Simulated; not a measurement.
# Phonons of EuS

EuS, cubic, space group Fm3̄m (No. 225); a = 5.800 Å. The plot shows phonons computed with LDA+U by density-functional perturbation theory on 4 × 4 × 4 wavevectors (a plane-wave cutoff of 420 eV and 12 × 12 × 12 k-points), at the computed lattice constants. Acoustic and optical branches have colours of their own. The density of states is smoothed a little.

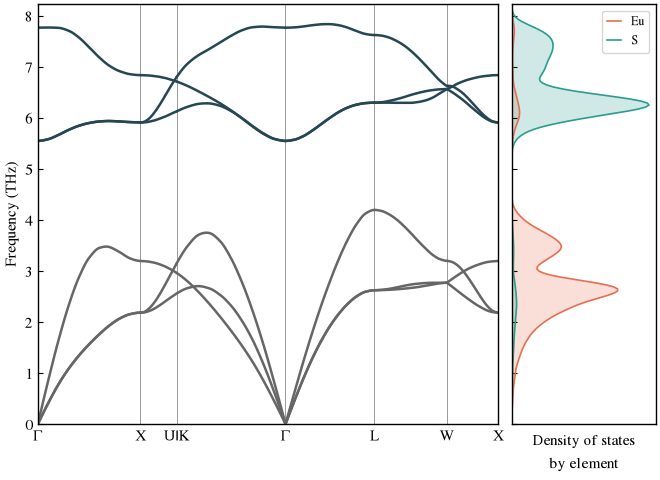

A gap from 4.20 to 5.55 THz parts the acoustic from the optical branches. Eu has most of the kinetic energy under the gap (about 95 %), S over it (about 95 %). The slopes of the acoustic branches next to Γ give speeds of sound towards X of 2.4 km/s for the two transverse waves and 4.9 km/s for the longitudinal one.

| point | frequencies (THz) |
| --- | --- |
| Γ | 0.00 (3×), 5.55 (2×), 7.77 |
| X | 2.19 (2×), 3.20, 5.91 (2×), 6.84 |
| U, K | 2.56, 2.96, 3.15, 6.13, 6.71, 6.80 |
| L | 2.62 (2×), 4.20, 6.30 (2×), 7.62 |
| W | 2.77 (2×), 3.20, 6.57 (2×), 6.63 |

The run is spin-polarised and ferromagnetic; other magnetic orders weren't compared here.

Cost of the run (DFPT phonons, LDA+U, spin-polarised, EuS, 2 atoms, k-mesh 12×12×12, cutoff 420 eV, q-mesh 4×4×4): 14 min of wall time on 8 threads of Arm Neoverse N1, shared host.
